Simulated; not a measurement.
# Al2O3 (R-3c): V_O, q = 0, part 2 of 2

Wanted: the geometry of V_O at charge 0 in Al2O3 (R-3c), and the states that it brings. We take a cell of 90 host atoms with 1 O taken out.

Plane-wave PAW DFT, PBEsol; relaxation and single points of a defect supercell.

So far: The starting structure; Geometry, PBEsol.

### Step 3. Single point on the relaxed structure

Level of this step: plane-wave PAW DFT, PBEsol; single point of a neutral defect supercell on the structure relaxed with PBEsol; PAW set soft_1.

The relaxed structure is kept and the sampling changed to a 2×2×2 shifted mesh. This run also reports how far each state near the gap is spread.

The sampling is now a 2×2×2 shifted mesh.

Contents of q0.point/input.yaml:

```yaml
crystal:
  checkpoint: "../q0.relax.run"
  host: checkpoint
basis:
  ecutwfc: 420
  xc_grid: 2
hamiltonian:
  xc: pbesol
  pseudopotentials: { kind: paw, paw: { folder: soft_1 }, xc_functional: pbe }
kpoints:
  mp_grid: { grid: [2, 2, 2], shift: [0.5, 0.5, 0.5] }
scf:
  occupations: { method: fermi_dirac, width: 0.01 }
  max_iter: 80
output:
  forces: true
  eigenvalues: true
  charged_corrections:
    epsilon: [3.29, 3.29, 3.26]
    static_epsilon: [9.66, 9.66, 11.75]
    defect_position: [0.537221, 0.435277, 0.416667]
  eigenstates: { localisation: true }
  populations: true
  band_densities: [{ bands: [v1, v1] }, { bands: [c1, c1] }]
  write_density: true
  write_potential: true
  volumetric_format: npy
  elf: true
checkpoint:
  read: "../q0.relax.run"
  write: "../q0.point.run"
  compress: false
  write_wavefunctions: false
  write_every: 100000
```

On the command line:

```console
$ dft run input.yaml --threads 4 --pin off --max-ram 7536MiB --backend cpu --events-out ev --progress --plain --runs-dir out
```

Numbers of over 12 decimals in the logs are rounded to 6 here.

The log of the run:

```text
[...]
crystal.checkpoint: the structure is that of <dir>, a `relax` run, at its step 7: its result, under pbesol at a charge of 0 e; 89 atoms read, 0 with a starting moment; crystal.structure_sha256 for this input is
[...]
Crystal: 89 atoms, lattice volume = 770.306 Å³
Basis set: ecut = 420 eV, 15025 PW (Γ), exchange–correlation on 120×120×180 points (8 copies of the dense FFT grid, shifted against one another)
Bands: 302, of which v1, the nominal top of the filled ones, is band 213 counted from 1 (212 counted from 0)
Symmetry: 1 space group operations
[...]
k-points: 4 of 8 (time reversal used)
[...]
iter 1 solved again at ethr=3.76e-6 eV; its pass at ethr=3.10e-3 eV (dr2=1.60e-2 eV) is discarded
[...]
SCF iter   7: F=-48744.851735 eV  HF=-48744.851735 eV  |F-HF|=1.32e-8  |Δ(HF+E_count)|=   1.43e-8  Δρ=1.95e-6  dr2=2.22e-8  ethr=2.35e-11  ⟨swp⟩=16.5  Hψ=9003  notcnv=0
SCF 1 converged in 7 iterations: F = -48744.851735 eV  dr2 = 2.22e-8
[...]
SCF converged after 7 iterations
Free energy (F): -48744.851735 eV
[...]
Internal energy: -48744.851735 eV  (E = F + TS)
E sigma→0 (E₀):  -48744.851735 eV
Fermi energy:    11.921833 eV
[...]
--- Forces (eV/Å), atoms counted from 1 ---
  atom   1  Al    -0.00558476    -0.00569326     0.00566739
  atom   2  Al    -0.00813443    -0.00464198     0.00251892
  [... 2 atoms left out ...]
  atom   5  Al    -0.03809363    -0.01494204    -0.03277910
  [... 8 atoms left out ...]
  atom  14  Al    -0.03152246    -0.01731718     0.03028187
  [... 12 atoms left out ...]
  atom  27  Al    -0.03015200     0.03288452     0.03941174
  [... 7 atoms left out ...]
  atom  35  Al     0.02923334     0.02380888    -0.01683639
  [... 2 atoms left out ...]
  atom  38  O      0.03585301     0.00075192    -0.00113337
  [... 10 atoms left out ...]
  atom  49  O      0.01232037    -0.00352938    -0.01032221
  atom  50  O      0.04027340    -0.01935437    -0.04268536
  [... 12 atoms left out ...]
  atom  63  O      0.05036205     0.02839921     0.01643451
  [... 11 atoms left out ...]
  atom  75  O      0.01252110     0.01181249     0.00967695
  [... 9 atoms left out ...]
  atom  85  O     -0.03153113    -0.00324279     0.01269178
  [... 4 atoms left out ...]
  max |Σ_I F_I| component: 2.55e-6 eV/Å
--- Band table (eV) ---
[...]
[... further k-points left out ...]
--- Löwdin populations: 89 sites ---
  site symbol       q [e]
     0     Al      1.7490
     1     Al      1.7465
  [... 2 atoms left out ...]
     4     Al      1.8649
  [... 8 atoms left out ...]
    13     Al      1.8664
  [... 12 atoms left out ...]
    26     Al      1.9928
  [... 7 atoms left out ...]
    34     Al      1.9895
  [... 2 atoms left out ...]
    37      O      6.7710
  [... 10 atoms left out ...]
    48      O      6.7720
    49      O      6.7721
  [... 12 atoms left out ...]
    62      O      6.7716
  [... 11 atoms left out ...]
    74      O      6.7743
  [... 9 atoms left out ...]
    84      O      6.7742
  [... 4 atoms left out ...]
  spilling = 0.007978 (of n_electrons = 426.000000)
--- Band densities, each state counted as filled ---
  window                                       electrons  max residual (eV)  cut levels
  bands: [v1, v1]                               2.000000             2.2e-9           0
  bands: [c1, c1]                               2.000000             1.3e-4           0
```

Wall time 88 s (4 threads of Arm Neoverse V1, shared host); peak memory 4.2 GiB; 5.4 min of CPU time.

Reading the cycles: dr2 is the Hartree energy of the density residual (eV), the measure of convergence; HF is the Harris–Foulkes estimate of the energy, which meets the free energy F at convergence.

Under PBEsol at a 2×2×2 shifted mesh the largest force component on this structure is 0.05 eV/Å.

States next to the filling edge at the first k-point, on the run's own zero (eigenstates.tsv). The participation number counts the atoms that a state is spread over, of 89; bands count from 0.

```tsv
spin	band	energy (eV)	occupation	participation	largest share on	share
both	207	7.135	2.00	41.8	O87	0.07
both	208	7.148	2.00	43.0	O67	0.06
both	209	7.189	2.00	43.4	O80	0.06
both	210	7.235	2.00	51.8	O80	0.04
both	211	7.301	2.00	51.8	O80	0.04
both	212	9.841	2.00	9.4	Al35	0.20
both	213	14.164	0.00	15.3	Al27	0.18
both	214	14.405	0.00	10.4	Al35	0.22
both	215	14.831	0.00	26.6	Al35	0.09
both	216	15.034	0.00	54.7	Al5	0.08
both	217	15.662	0.00	76.3	Al14	0.03
```

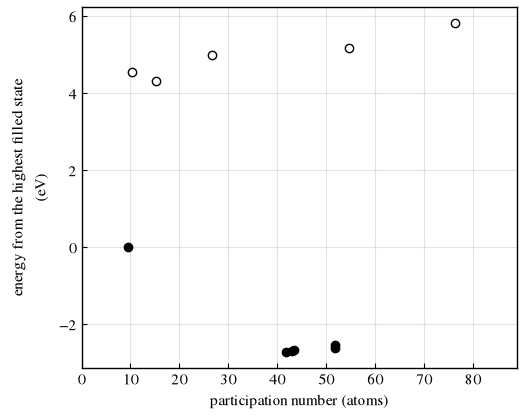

States next to the filling edge at the first k-point: energy against spread. Filled marks are occupied, open marks empty.

Under PBEsol at the first k-point of a 2×2×2 shifted mesh, the highest filled state is spread over 9 of 89 atoms, and the lowest empty one, 4.32 eV above it, is spread over 15 of 89 atoms.

Löwdin populations of the atoms near the centre, and their excess over far atoms of the same element, which can also hold differences between inequivalent host sites (the log counts sites from 0):

```tsv
atom	distance from the centre (Å)	electrons	excess
Al27	1.75	1.993	0.246
Al35	1.76	1.990	0.243
Al14	1.98	1.866	0.120
Al5	1.99	1.865	0.118
O63	2.51	6.772	-0.001
O38	2.51	6.771	-0.002
O50	2.61	6.772	-0.001
O49	2.62	6.772	-0.001
```

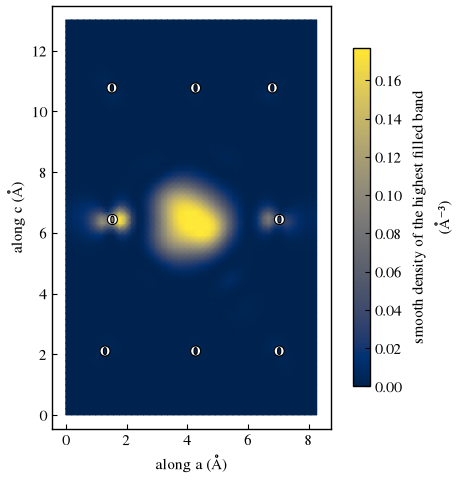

Smooth density of the highest filled band in the ac plane at fractional y = 0.435, through the centre, with atoms of O within 0.45 Å of it.

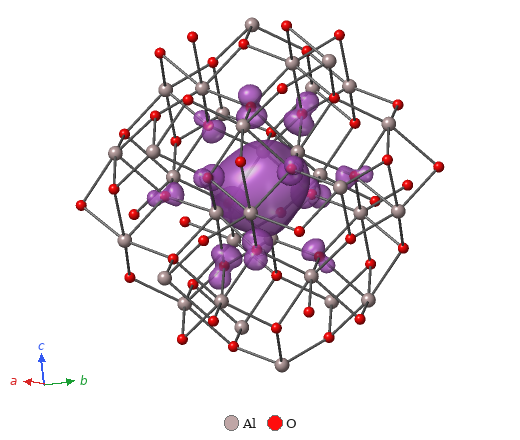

Surface of smooth density of the highest filled band = 0.03 Å⁻³, which holds about 70 % of the integral of its size. Atoms within 5.5 Å of the centre are drawn.

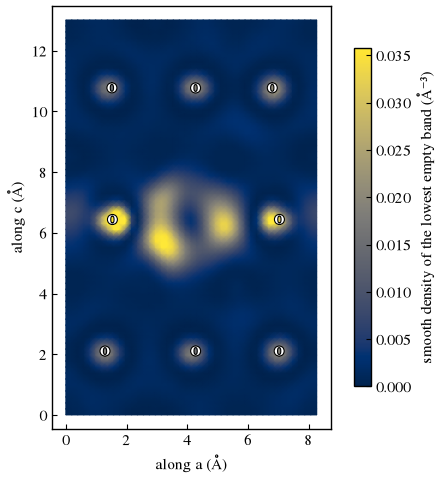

Smooth density of the lowest empty band in the ac plane at fractional y = 0.435, through the centre, with atoms of O within 0.45 Å of it.

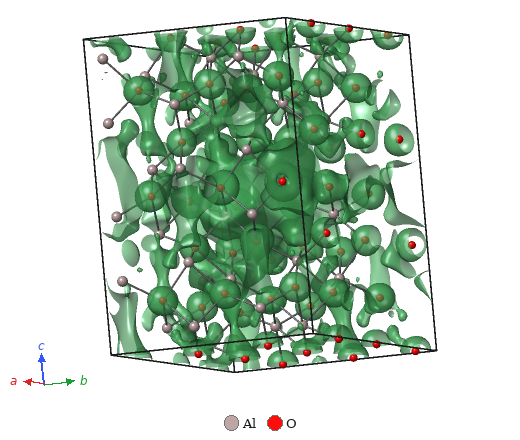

Surface of smooth density of the lowest empty band = 0.002 Å⁻³, which holds about 70 % of the integral of its size. Bonds to atoms that aren't drawn are left out.

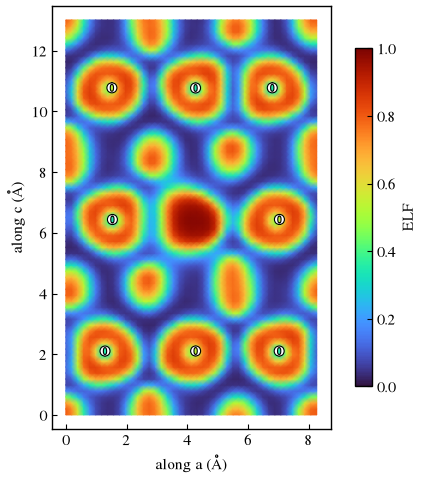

ELF in the ac plane at fractional y = 0.435, through the centre, with atoms of O within 0.45 Å of it. It is the smooth field of the valence electrons, not physical close to the nuclei.

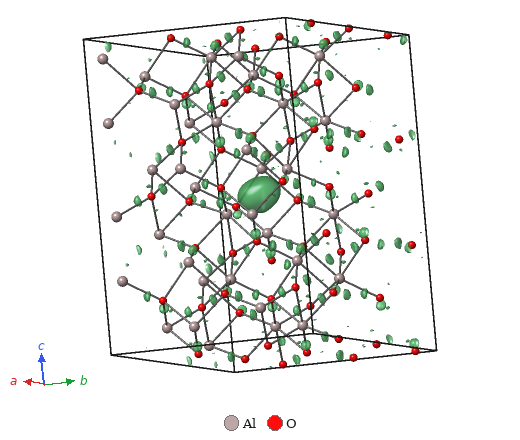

Surface of ELF = 0.85. Bonds to atoms that aren't drawn are left out.

### Step 4. What came out

```
charge                                                                 : 0
total moment                                                           : none, the run has no spin polarisation
energy gained in the first finished relaxation of this state as set up : 2.11 eV, from the randomly displaced start
largest displacement from the ideal sites                              : 0.11 Å
atoms nearest to the centre                                            : Al 1.75, Al 1.76, Al 1.98, Al 1.99, O 2.51, O 2.51 Å
highest filled state at the first k-point                              : spread over 9 of 89 atoms
lowest empty state at the first k-point                                : 4.32 eV above it, spread over 15 of 89 atoms
```

**Reading.** At charge 0 the cell relaxes by 2.11 eV from its start (a figure that depends in part on that start) in its first finished relaxation; after the last one (PBEsol) atoms stand up to 0.11 Å from the ideal sites; at the first k-point the highest filled state is spread over 9 of 89 atoms and the lowest empty one lies 4.32 eV above it. place-levels (PBEsol) holds charge 0 at 0 μB, and puts (+1/0) at 2.80 eV and (0/−1) at 6.63 eV above the valence top, with a gap of 6.04 eV. The energy fell by 2.108 eV from the randomly displaced start; against the sites as typed, Al27 ends farthest off, by 0.11 Å, once the mean shift is taken out. Limits: the images are only 8.3 Å apart; PBEsol makes the gap too small and tends to spread out bound carriers.

[Logs are printed without paths, hosts, clocks, repeated set-up lines and the standing remarks that a program may print on its own settings, such as how far it seeks lower states.]

[Hosts, paths, dates, database ids (printed as entryN), source tags and the programs' standing remarks are cut or masked in the printed files.]

[A defect's name tells the site on which it was built; relaxed atoms can leave that site.]

[For some hosts the program warned that the k-mesh of the response run may be too coarse for force constants and the static dielectric constant; such warnings are not shown here.]
